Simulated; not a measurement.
**Charge state 0 of V_Na in Na2WO4 (Fd-3m)**

How does the lattice of Na2WO4 (Fd-3m) respond to V_Na at charge 0, and which states lie at the filling edge? The model is a cell of 56 host atoms with 1 Na taken out.

Calculated with an electronic-structure code; plane-wave PAW DFT, PBEsol and r2SCAN; relaxation and single points of a defect supercell.

## 1. Set-up

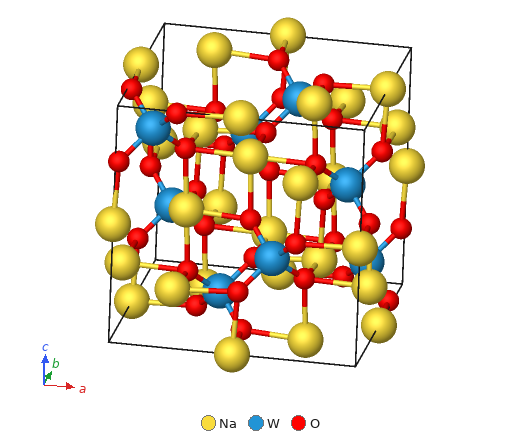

The cell as given, slightly off an axis (sodium yellow, tungsten blue, oxygen red). Some periodic images of atoms are drawn too.

The cell holds 55 atoms: 15 Na, 8 W and 32 O. Cell: a = 9.109 Å, b = 9.109 Å, c = 9.109 Å, α = 90.0°, β = 90.0°, γ = 90.0°. It derives from Na2WO4 (space group Fd-3m). Nearest the centre at fractional (0.875, 0.375, 0.625): O46 at 2.39 Å, O38 at 2.39 Å, O27 at 2.39 Å, O42 at 2.39 Å, O54 at 2.39 Å, O28 at 2.39 Å, Na3 at 3.22 Å, Na14 at 3.22 Å.

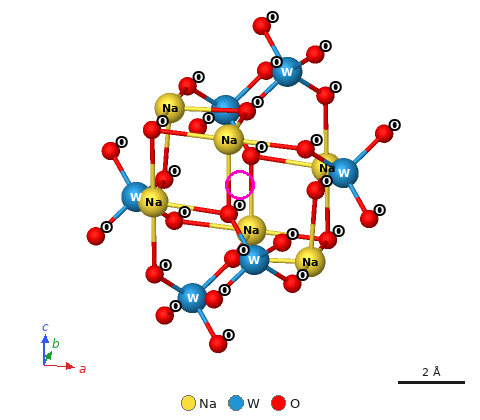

The atoms within 5 Å of the centre. A ring marks the centre wherever it is empty.

Screening for the image-charge correction: ε∞ = 2.87, ε0 = 6.09, from a response run on this crystal (DFPT, PBEsol) at that run's own cell.

The cell's shortest repeat is 9.1 Å.

The run is spin-polarised, with the moment locked to 1 μB.

## 2. Relaxation, PBEsol

Random displacements of about 0.05 Å break the site symmetry at the start, so that the relaxation can reach a distorted minimum if there is one. Forces are taken at one point at (¼, ¼, ¼). The electron count is odd, so at least one spin is unpaired; this run locks the moment at 1 μB.

The input, q0_M1.relax/input.yaml:

```yaml
crystal:
  lattice:
    - [9.1091061, 0.0, 0.0]
    - [0.0, 9.1091061, 0.0]
    - [0.0, 0.0, 9.1091061]
  atoms:
    - { symbol: Na, position: [0.125, 0.375, 0.375] }
    - { symbol: Na, position: [0.125, 0.875, 0.875] }
    - { symbol: Na, position: [0.625, 0.375, 0.875] }
    - { symbol: Na, position: [0.625, 0.875, 0.375] }
    - { symbol: Na, position: [0.375, 0.125, 0.375] }
    - { symbol: Na, position: [0.375, 0.625, 0.875] }
    - { symbol: Na, position: [0.875, 0.125, 0.875] }
    - { symbol: Na, position: [0.875, 0.625, 0.375] }
    - { symbol: Na, position: [0.375, 0.375, 0.125] }
    - { symbol: Na, position: [0.375, 0.875, 0.625] }
    - { symbol: Na, position: [0.875, 0.375, 0.625] }
    - { symbol: Na, position: [0.875, 0.875, 0.125] }
    - { symbol: Na, position: [0.125, 0.125, 0.125] }
    - { symbol: Na, position: [0.125, 0.625, 0.625] }
    - { symbol: Na, position: [0.625, 0.125, 0.625] }
    - { symbol: Na, position: [0.625, 0.625, 0.125] }
    - { symbol: W, position: [0.25, 0.25, 0.75] }
    - { symbol: W, position: [0.25, 0.75, 0.25] }
    - { symbol: W, position: [0.75, 0.25, 0.25] }
    - { symbol: W, position: [0.75, 0.75, 0.75] }
    - { symbol: W, position: [0.0, 0.0, 0.5] }
    - { symbol: W, position: [0.0, 0.5, 0.0] }
    - { symbol: W, position: [0.5, 0.0, 0.0] }
    - { symbol: W, position: [0.5, 0.5, 0.5] }
    - { symbol: O, position: [0.36328797, 0.13671203, 0.63671203] }
    - { symbol: O, position: [0.36328797, 0.63671203, 0.13671203] }
    - { symbol: O, position: [0.86328797, 0.13671203, 0.13671203] }
    - { symbol: O, position: [0.86328797, 0.63671203, 0.63671203] }
    - { symbol: O, position: [0.13671203, 0.36328797, 0.63671203] }
    - { symbol: O, position: [0.13671203, 0.86328797, 0.13671203] }
    - { symbol: O, position: [0.63671203, 0.36328797, 0.13671203] }
    - { symbol: O, position: [0.63671203, 0.86328797, 0.63671203] }
    - { symbol: O, position: [0.13671203, 0.13671203, 0.86328797] }
    - { symbol: O, position: [0.13671203, 0.63671203, 0.36328797] }
    - { symbol: O, position: [0.63671203, 0.13671203, 0.36328797] }
    - { symbol: O, position: [0.63671203, 0.63671203, 0.86328797] }
    - { symbol: O, position: [0.36328797, 0.36328797, 0.86328797] }
    - { symbol: O, position: [0.36328797, 0.86328797, 0.36328797] }
    - { symbol: O, position: [0.86328797, 0.36328797, 0.36328797] }
    - { symbol: O, position: [0.86328797, 0.86328797, 0.86328797] }
    - { symbol: O, position: [0.38671203, 0.11328797, 0.11328797] }
    - { symbol: O, position: [0.38671203, 0.61328797, 0.61328797] }
    - { symbol: O, position: [0.88671203, 0.11328797, 0.61328797] }
    - { symbol: O, position: [0.88671203, 0.61328797, 0.11328797] }
    - { symbol: O, position: [0.11328797, 0.38671203, 0.11328797] }
    - { symbol: O, position: [0.11328797, 0.88671203, 0.61328797] }
    - { symbol: O, position: [0.61328797, 0.38671203, 0.61328797] }
    - { symbol: O, position: [0.61328797, 0.88671203, 0.11328797] }
    - { symbol: O, position: [0.11328797, 0.11328797, 0.38671203] }
    - { symbol: O, position: [0.11328797, 0.61328797, 0.88671203] }
    - { symbol: O, position: [0.61328797, 0.11328797, 0.88671203] }
    - { symbol: O, position: [0.61328797, 0.61328797, 0.38671203] }
    - { symbol: O, position: [0.38671203, 0.38671203, 0.38671203] }
    - { symbol: O, position: [0.38671203, 0.88671203, 0.88671203] }
    - { symbol: O, position: [0.88671203, 0.38671203, 0.88671203] }
    - { symbol: O, position: [0.88671203, 0.88671203, 0.38671203] }
  supercell: [1, 1, 1]
  defects: [{ vacancy: 10 }]
basis:
  ecutwfc: 420
  xc_grid: 2
hamiltonian:
  xc: pbesol
kpoints:
  mp_grid: { grid: [1, 1, 1], shift: [0.25, 0.25, 0.25] }
magnetization:
  spin_polarized: true
  initial_magnetization: 1
  spin_locking: { lock_magnetization: hard }
scf:
  occupations: { method: fixed }
  max_iter: 80
output:
  forces: true
  charged_corrections: { epsilon: 2.87, static_epsilon: 6.09 }
relax:
  f_tol: 0.02
  max_steps: 80
  random_displacement: { amplitude: 0.05, seed: 203 }
checkpoint:
  write: "../q0_M1.relax.run"
  compress: false
  write_wavefunctions: true
  write_every: 100000
```

The run is started by

```console
$ dft run input.yaml --threads 4 --pin off --max-ram 7536MiB --backend cpu --events-out ev --progress --plain --runs-dir out
```

Numbers of over 12 decimals in the logs are rounded to 6 here.

Log:

```text
[... repeated set-up lines and file paths are left out, and long positions are rounded to six places ...]
Engine: dft, aarch64-unknown-linux-gnu
Pseudopotentials: kind: paw
Pseudopotential: Na, paw, valence charge 9, recommended cutoff 420 eV (normal), Na.paw
Pseudopotential: W, paw, valence charge 14, recommended cutoff 420 eV (normal), W.paw
Pseudopotential: O, paw, valence charge 6, recommended cutoff 420 eV (normal), O.paw
Functional definition: PBEsol
  exchange = pbesol_x
  correlation = pbesol_c
Crystal: 55 atoms, lattice volume = 755.835 Å³
Basis set: ecut = 420 eV, 14771 PW (Γ), exchange–correlation on 128×128×128 points (8 copies of the dense FFT grid, shifted against one another)
Bands: 275, of which v1, the nominal top of the filled ones, is band 220 counted from 1 (219 counted from 0)
Symmetry: 1 space group operations
k-points: 1
Non-local potential: Na, projectors of the file, l = 0: 3, l = 1: 2, l = 2: 1
Non-local potential: W, projectors of the file, l = 0: 3, l = 1: 2, l = 2: 2, l = 3: 1
Non-local potential: O, projectors of the file, l = 0: 2, l = 1: 2, l = 2: 1
PAW form: soft (Blöchl's): semilocal exchange-correlation on the pseudo side does not see the compensation charge
PAW frozen core: Na, regenerated for the run's functional, and the local potential with it (the file was generated under x = pbe(κ = 0.804, μ = 0.219515), c = pbe(β = 0.066725))
PAW frozen core: W, regenerated for the run's functional, and the local potential with it (the file was generated under x = pbe(κ = 0.804, μ = 0.219515), c = pbe(β = 0.066725))
PAW frozen core: O, regenerated for the run's functional, and the local potential with it (the file was generated under x = pbe(κ = 0.804, μ = 0.219515), c = pbe(β = 0.066725))
PAW one-centre angular grid: Na, 110 points (default); XC on 64 Gauss nodes
PAW one-centre angular grid: W, 590 points (default); XC on 64 Gauss nodes
PAW one-centre angular grid: O, 110 points (default); XC on 64 Gauss nodes
Initial density: superposition of atomic densities (chi_scale 0.1, normalization cell, long waves kept (reshape's long-wave potential 0.44 eV rms))
Starting moments: Σ|m| = 1 μB on 55 of 55 sites
Initial wavefunctions: pseudopotential atomic-orbital guess
Functional: x = pbesol(κ = 0.804, μ = 0.123457), c = pbesol(β = 0.046)
SCF iter   1: F=—  HF=-122223.411770 eV  |F-HF|=—  |Δ(HF+E_count)|=         —  Δρ=5.83e-2 (↑5.58e-2 ↓5.83e-2)  dr2=1.77e2  dr2_m=3.28e-1  M=1.000 μB ∫|m|=1.070 μB  β_m=0.30  ethr=3.10e-3  ⟨swp⟩=5.0  Hψ=1518  notcnv=0  defer=102
preconditioner: auto → Resta (q_TF=auto, 2.492 Å⁻¹)  ε∞=3.7  [insulator: Δε(μ)=0.146 eV  Ē_g=13.031 eV  n_scr=202 (ndim 8)  ℏωp=21.6 eV  f_vac=0.009  ε∞_Penn≈3.7]
spin=Collinear: Resta preconditioning applied to the charge; magnetization (m = ρ↑ − ρ↓) channel mixes plain (no charge-response kernel on spin).
SCF iter   2: F=—  HF=-122187.839144 eV  |F-HF|=—  |Δ(HF+E_count)|=    3.56e1  Δρ=3.49e-2 (↑3.04e-2 ↓3.49e-2)  dr2=5.23e1  dr2_m=3.90e-1  M=1.000 μB ∫|m|=1.100 μB  β_m=0.43  ethr=3.10e-3  ⟨swp⟩=3.0  Hψ=950  notcnv=0  defer=102
SCF iter   3: F=—  HF=-122175.254461 eV  |F-HF|=—  |Δ(HF+E_count)|=    1.26e1  Δρ=3.07e-2 (↑1.64e-2 ↓3.07e-2)  dr2=1.99e1  dr2_m=6.82e-1  M=1.000 μB ∫|m|=1.172 μB  β_m=0.42  ethr=3.10e-3  ⟨swp⟩=4.0  Hψ=1507  notcnv=0  defer=94
SCF iter   4: F=—  HF=-122172.159570 eV  |F-HF|=—  |Δ(HF+E_count)|=    3.09e0  Δρ=1.92e-2 (↑9.62e-3 ↓1.92e-2)  dr2=7.33e0  dr2_m=3.89e-1  M=1.000 μB ∫|m|=1.167 μB  β_m=0.46  ethr=3.10e-3  ⟨swp⟩=3.5  Hψ=825  notcnv=0  defer=96
SCF iter   5: F=—  HF=-122171.644715 eV  |F-HF|=—  |Δ(HF+E_count)|=   5.15e-1  Δρ=2.09e-2 (↑8.67e-3 ↓2.09e-2)  dr2=7.45e0  dr2_m=3.99e-1  M=1.000 μB ∫|m|=1.204 μB  β_m=0.38  ethr=1.67e-3  ⟨swp⟩=3.5  Hψ=871  notcnv=0  defer=99
SCF iter   6: F=—  HF=-122170.784223 eV  |F-HF|=—  |Δ(HF+E_count)|=   8.60e-1  Δρ=1.49e-2 (↑3.43e-3 ↓1.49e-2)  dr2=3.11e0  dr2_m=3.61e-1  M=1.000 μB ∫|m|=1.254 μB  β_m=0.51  ethr=1.67e-3  ⟨swp⟩=2.5  Hψ=696  notcnv=0  defer=103
SCF iter   7: F=—  HF=-122170.758194 eV  |F-HF|=—  |Δ(HF+E_count)|=   2.60e-2  Δρ=1.25e-2 (↑4.49e-3 ↓1.25e-2)  dr2=2.40e0  dr2_m=2.02e-1  M=1.000 μB ∫|m|=1.199 μB  β_m=0.45  ethr=7.08e-4  ⟨swp⟩=2.0  Hψ=806  notcnv=0  defer=98
SCF iter   8: F=—  HF=-122170.612329 eV  |F-HF|=—  |Δ(HF+E_count)|=   1.46e-1  Δρ=9.69e-3 (↑1.86e-3 ↓9.69e-3)  dr2=1.11e0  dr2_m=1.45e-1  M=1.000 μB ∫|m|=1.206 μB  β_m=0.44  ethr=5.47e-4  ⟨swp⟩=2.5  Hψ=537  notcnv=0  defer=106
SCF iter   9: F=—  HF=-122170.567506 eV  |F-HF|=—  |Δ(HF+E_count)|=   4.48e-2  Δρ=4.31e-3 (↑9.41e-4 ↓4.31e-3)  dr2=2.43e-1  dr2_m=2.97e-2  M=1.000 μB ∫|m|=1.189 μB  β_m=0.45  ethr=2.52e-4  ⟨swp⟩=2.0  Hψ=539  notcnv=0  defer=106
SCF iter  10: F=—  HF=-122170.561550 eV  |F-HF|=—  |Δ(HF+E_count)|=   5.96e-3  Δρ=4.13e-3 (↑7.65e-4 ↓4.13e-3)  dr2=2.11e-1  dr2_m=2.85e-2  M=1.000 μB ∫|m|=1.196 μB  β_m=0.47  ethr=5.54e-5  ⟨swp⟩=3.5  Hψ=490  notcnv=0  defer=107
SCF iter  11: F=—  HF=-122170.553581 eV  |F-HF|=—  |Δ(HF+E_count)|=   7.97e-3  Δρ=4.85e-3 (↑4.27e-4 ↓4.85e-3)  dr2=2.65e-1  dr2_m=4.00e-2  M=1.000 μB ∫|m|=1.203 μB  β_m=0.41  ethr=4.81e-5  ⟨swp⟩=2.0  Hψ=474  notcnv=0  defer=107
SCF iter  12: F=—  HF=-122170.551702 eV  |F-HF|=—  |Δ(HF+E_count)|=   1.88e-3  Δρ=3.12e-3 (↑5.45e-4 ↓3.12e-3)  dr2=1.07e-1  dr2_m=1.51e-2  M=1.000 μB ∫|m|=1.195 μB  β_m=0.33  ethr=4.81e-5  ⟨swp⟩=2.5  Hψ=566  notcnv=0  defer=107
SCF iter  13: F=—  HF=-122170.548596 eV  |F-HF|=—  |Δ(HF+E_count)|=   3.11e-3  Δρ=1.79e-3 (↑3.20e-4 ↓1.79e-3)  dr2=2.93e-2  dr2_m=5.25e-3  M=1.000 μB ∫|m|=1.194 μB  β_m=0.44  ethr=2.43e-5  ⟨swp⟩=2.0  Hψ=597  notcnv=0  defer=106
SCF iter  14: F=—  HF=-122170.548460 eV  |F-HF|=—  |Δ(HF+E_count)|=   1.36e-4  Δρ=2.13e-3 (↑1.67e-4 ↓2.13e-3)  dr2=4.38e-2  dr2_m=7.69e-3  M=1.000 μB ∫|m|=1.194 μB  β_m=0.50  ethr=6.66e-6  ⟨swp⟩=1.5  Hψ=463  notcnv=0  defer=107
SCF iter  15: F=—  HF=-122170.548526 eV  |F-HF|=—  |Δ(HF+E_count)|=   6.66e-5  Δρ=2.06e-3 (↑1.97e-4 ↓2.06e-3)  dr2=5.02e-2  dr2_m=6.91e-3  M=1.000 μB ∫|m|=1.195 μB  β_m=0.38  ethr=6.66e-6  ⟨swp⟩=3.5  Hψ=473  notcnv=0  defer=107
SCF iter  16: F=—  HF=-122170.550351 eV  |F-HF|=—  |Δ(HF+E_count)|=   1.82e-3  Δρ=4.24e-3 (↑1.76e-4 ↓4.24e-3)  dr2=2.10e-1  dr2_m=3.02e-2  M=1.000 μB ∫|m|=1.201 μB  β_m=0.24  ethr=6.66e-6  ⟨swp⟩=2.0  Hψ=464  notcnv=0  defer=106  recentre
SCF iter  17: F=—  HF=-122170.547761 eV  |F-HF|=—  |Δ(HF+E_count)|=   2.59e-3  Δρ=6.53e-4 (↑1.00e-4 ↓6.53e-4)  dr2=4.58e-3  dr2_m=6.89e-4  M=1.000 μB ∫|m|=1.192 μB  β_m=0.33  ethr=6.66e-6  ⟨swp⟩=1.5  Hψ=464  notcnv=0  defer=99
[...]
SCF iter  12: F=—  HF=-122172.256382 eV  |F-HF|=—  |Δ(HF+E_count)|=   9.69e-6  Δρ=4.71e-5 (↑1.06e-5 ↓4.71e-5)  dr2=1.33e-5  dr2_m=4.88e-6  M=1.000 μB ∫|m|=1.236 μB  β_m=0.20  ethr=1.30e-8  ⟨swp⟩=1.5  Hψ=563  notcnv=0  defer=86
SCF iter  13: F=—  HF=-122172.256382 eV  |F-HF|=—  |Δ(HF+E_count)|=   3.86e-7  Δρ=1.57e-5 (↑8.26e-6 ↓1.57e-5)  dr2=1.47e-6  dr2_m=7.10e-7  M=1.000 μB ∫|m|=1.236 μB  β_m=0.40  ethr=3.03e-9  ⟨swp⟩=1.5  Hψ=563  notcnv=0  defer=86
SCF iter  14: F=—  HF=-122172.256382 eV  |F-HF|=—  |Δ(HF+E_count)|=   2.33e-7  Δρ=2.14e-5 (↑4.01e-6 ↓2.14e-5)  dr2=4.55e-6  dr2_m=7.33e-7  M=1.000 μB ∫|m|=1.236 μB  β_m=0.31  ethr=3.36e-10  ⟨swp⟩=2.0  Hψ=659  notcnv=0  defer=86  recentre
SCF iter  15: F=—  HF=-122172.256382 eV  |F-HF|=—  |Δ(HF+E_count)|=   5.05e-8  Δρ=2.07e-5 (↑2.70e-6 ↓2.07e-5)  dr2=3.14e-6  dr2_m=8.06e-7  M=1.000 μB ∫|m|=1.236 μB  β_m=0.27  ethr=3.36e-10  ⟨swp⟩=1.5  Hψ=489  notcnv=0  defer=86
SCF iter  16: F=—  HF=-122172.256382 eV  |F-HF|=—  |Δ(HF+E_count)|=   1.31e-9  Δρ=1.38e-5 (↑1.21e-6 ↓1.38e-5)  dr2=1.78e-6  dr2_m=3.24e-7  M=1.000 μB ∫|m|=1.236 μB  β_m=0.21  ethr=3.36e-10  ⟨swp⟩=1.0  Hψ=465  notcnv=0  defer=86
iter 17 did not close the SCF: its close was put off for a magnetic moment that had not settled (scf_convergence_deferred on its scf_iter line)
SCF iter  17: F=-122172.256382 eV  HF=-122172.256382 eV  |F-HF|=1.71e-8  |Δ(HF+E_count)|=   1.21e-8  Δρ=2.20e-6 (↑1.09e-6 ↓2.20e-6)  dr2=3.83e-8  dr2_m=1.05e-8  M=1.000 μB ∫|m|=1.236 μB  β_m=0.25  ethr=2.28e-11  ⟨swp⟩=2.0  Hψ=1462  notcnv=0
iter 18 did not close the SCF: its close was put off for a magnetic moment that had not settled (scf_convergence_deferred on its scf_iter line)
SCF iter  18: F=-122172.256382 eV  HF=-122172.256382 eV  |F-HF|=1.25e-8  |Δ(HF+E_count)|=  9.60e-10  Δρ=1.86e-6 (↑7.44e-7 ↓1.86e-6)  dr2=2.43e-8  dr2_m=6.83e-9  M=1.000 μB ∫|m|=1.236 μB  β_m=0.27  ethr=8.73e-12  ⟨swp⟩=1.0  Hψ=1023  notcnv=0
iter 19 did not close the SCF: its close was put off for a magnetic moment that had not settled (scf_convergence_deferred on its scf_iter line)
SCF iter  19: F=-122172.256382 eV  HF=-122172.256382 eV  |F-HF|=2.17e-8  |Δ(HF+E_count)|=   1.05e-9  Δρ=2.29e-6 (↑3.81e-7 ↓2.29e-6)  dr2=3.28e-8  dr2_m=9.30e-9  M=1.000 μB ∫|m|=1.236 μB  β_m=0.24  ethr=5.54e-12  ⟨swp⟩=1.0  Hψ=1024  notcnv=0
iter 20 did not close the SCF: its close was put off for a magnetic moment that had not settled (scf_convergence_deferred on its scf_iter line)
SCF iter  20: F=-122172.256382 eV  HF=-122172.256382 eV  |F-HF|=8.05e-9  |Δ(HF+E_count)|=  1.60e-10  Δρ=1.13e-6 (↑3.38e-7 ↓1.13e-6)  dr2=1.10e-8  dr2_m=2.60e-9  M=1.000 μB ∫|m|=1.236 μB  β_m=0.21  ethr=5.54e-12  ⟨swp⟩=1.0  Hψ=1045  notcnv=0
iter 21 did not close the SCF: its close was put off for a magnetic moment that had not settled (scf_convergence_deferred on its scf_iter line)
SCF iter  21: F=-122172.256382 eV  HF=-122172.256382 eV  |F-HF|=1.32e-9  |Δ(HF+E_count)|=    0.00e0  Δρ=4.75e-7 (↑2.22e-7 ↓4.75e-7)  dr2=2.13e-9  dr2_m=5.09e-10  M=1.000 μB ∫|m|=1.236 μB  β_m=0.30  ethr=2.51e-12  ⟨swp⟩=1.0  Hψ=1023  notcnv=0
SCF iter  22: F=-122172.256382 eV  HF=-122172.256382 eV  |F-HF|=5.97e-10  |Δ(HF+E_count)|=  1.31e-10  Δρ=3.90e-7 (↑1.04e-7 ↓3.90e-7)  dr2=1.02e-9  dr2_m=2.69e-10  M=1.000 μB ∫|m|=1.236 μB  ethr=1.00e-12  ⟨swp⟩=1.0  Hψ=1023  notcnv=0
SCF 7 converged in 22 iterations: F = -122172.256382 eV  dr2 = 1.02e-9
relax step   7: F+E_penalty+E_count = -122172.25638223 eV  Δ(F+E_penalty+E_count) = -9.824e-5 eV  max|allowed force component| = 9.560e-3 eV/Å  Δτ_max = 0.0027 Å  (22 SCF iters, accepted)
NSCF: frozen V_eff on 1 k-points
the band table was solved once a step of the walk had ended and its energy, with any forces and stress, was formed, with the checks that follow a solve (2196 applications of the Hamiltonian). They found nothing against the state; [...]
SCF converged after 22 iterations
Stability checked in part: among states of this total moment the steps that led to this state did not find it unstable. No probe was made; neither looks for a lower state of another moment (fixed_total_moment; see scf.lower_state_search)
Magnetization: 1.0000 μB (220.0000 up, 219.0000 down)
Absolute magnetization: 1.2362 μB (∫|ρ↑−ρ↓|, with the PAW one-centre terms)
Spin contamination: 0.0013 ħ² per cell (⟨S²⟩ above its minimum at these occupations)
Per-site moments (μB) at R_I (Å): [(6.275896592589047e-5, 0.959680), (4.986300099277086e-5, 0.980348), (5.766387467093154e-5, 0.959738), [... 52 left out ...]
Free energy (F): -122172.256382 eV
Harris-Foulkes:  -122172.256382 eV  (|F-HF|=5.97e-10)
Internal energy: -122172.256382 eV  (E = F + TS)
E sigma→0 (E₀):  -122172.256382 eV
Fermi energy:    4.108435 (↑ 4.066475, ↓ 4.108435) eV
--- Per-component energies (eV) ---
  E_band       = -5733.316762
  E_kinetic    = 10968.637129
  E_local      = -40151.894177  (includes V_loc(G=0)·N_el)
  E_nonlocal   = 3306.563577
  E_hartree    = 14244.718658
  E_xc         = -5008.886435
  E_vxc        = -5615.878277  (∫ρ·V_xc dr)
  E_paw        = -76157.003020  (= ΣΔE_a)
  E_vpaw       = -2730.261179  (= ΣTr[D̂ρ^β])
  E_aug_tail   = 0.078739  (compensation charges beyond the density's cutoff)
  E_ewald      = -29378.194811
  E_core_change = 3.723957  (= ΣΔE_core)
  E_smearing   = -0.000000  (= −TS)
  E_closure    = 0.000000  (closes the sum)
  Σ components = -122172.256382   (vs F -122172.256382, Δ=0.00e0)
--- Forces (eV/Å), atoms counted from 1 ---
  atom   1  Na    -0.00002889    -0.00051446    -0.00021999
  atom   2  Na     0.00048619    -0.00048191    -0.00083461
  atom   3  Na    -0.00019374     0.00037499     0.00054482
  [... 3 atoms left out ...]
  atom   7  Na     0.00075939     0.00016717    -0.00008963
  atom   8  Na    -0.00025975    -0.00050233    -0.00136903
  [... 5 atoms left out ...]
  atom  14  Na     0.00026133     0.00061632    -0.00210508
  [... 12 atoms left out ...]
  atom  27  O     -0.00051917     0.00013330     0.00144245
  atom  28  O      0.00460788    -0.00108171     0.00323443
  [... 9 atoms left out ...]
  atom  38  O     -0.00183016    -0.00320319    -0.00189391
  [... 3 atoms left out ...]
  atom  42  O      0.00154085    -0.00238557    -0.00255545
  [... 3 atoms left out ...]
  atom  46  O     -0.00226769     0.00042777    -0.00129471
  [... 7 atoms left out ...]
  atom  54  O      0.00145724     0.00320592     0.00128646
  [... 1 atom left out ...]
  max |Σ_I F_I| component: 3.27e-5 eV/Å
--- Band table (eV) ---
  k-point 0 ↑: bands = ["-68.7660", "-68.7657", "-68.7339", "-68.7330", [... 267 left out ...] "14.0912", "14.2848", "14.3402", "14.4387"]
  k-point 0 ↓: bands = ["-68.7693", "-68.7690", "-68.7405", "-68.7395", [... 267 left out ...] "14.0959", "14.2933", "14.3489", "14.4478"]
--- Relaxed structure (7 steps of the walk, 7 accepted, 0 SCFs on fresh bases) ---
  F+E_penalty+E_count = -122172.25638223 eV   max|allowed force component| = 9.560e-3 eV/Å
  atoms:
    - { symbol: Na, position: [0.114952, 0.370796, 0.383721] }
    - { symbol: Na, position: [0.124042, 0.874511, 0.873847] }
    - { symbol: Na, position: [0.635637, 0.379619, 0.865628] }
    [... 3 atoms left out ...]
    - { symbol: Na, position: [0.879666, 0.135593, 0.865711] }
    - { symbol: Na, position: [0.870939, 0.614897, 0.383832] }
    [... 5 atoms left out ...]
    - { symbol: Na, position: [0.635693, 0.135584, 0.619760] }
    [... 12 atoms left out ...]
    - { symbol: O, position: [0.862124, 0.652024, 0.637337] }
    - { symbol: O, position: [0.151720, 0.361663, 0.637475] }
    [... 9 atoms left out ...]
    - { symbol: O, position: [0.861992, 0.361846, 0.349632] }
    [... 3 atoms left out ...]
    - { symbol: O, position: [0.888592, 0.098499, 0.612089] }
    [... 3 atoms left out ...]
    - { symbol: O, position: [0.598780, 0.388616, 0.611942] }
    [... 7 atoms left out ...]
    - { symbol: O, position: [0.888597, 0.388634, 0.899819] }
    [... 1 atom left out ...]
```

The job ended after 6.2 min (4 threads of Arm Neoverse V1, shared host; peak memory 2.4 GiB; 24 min of CPU time).

[end of part 1 of 2]

[Logs are printed without paths, hosts, clocks, repeated set-up lines and the standing remarks that a program may print on its own settings, such as how far it seeks lower states.]

[Hosts, paths, dates, database ids (printed as entryN), source tags and the programs' standing remarks are cut or masked in the printed files.]

[A defect's name tells the site on which it was built; relaxed atoms can leave that site.]

[For some hosts the program warned that the k-mesh of the response run may be too coarse for force constants and the static dielectric constant; such warnings are not shown here.]
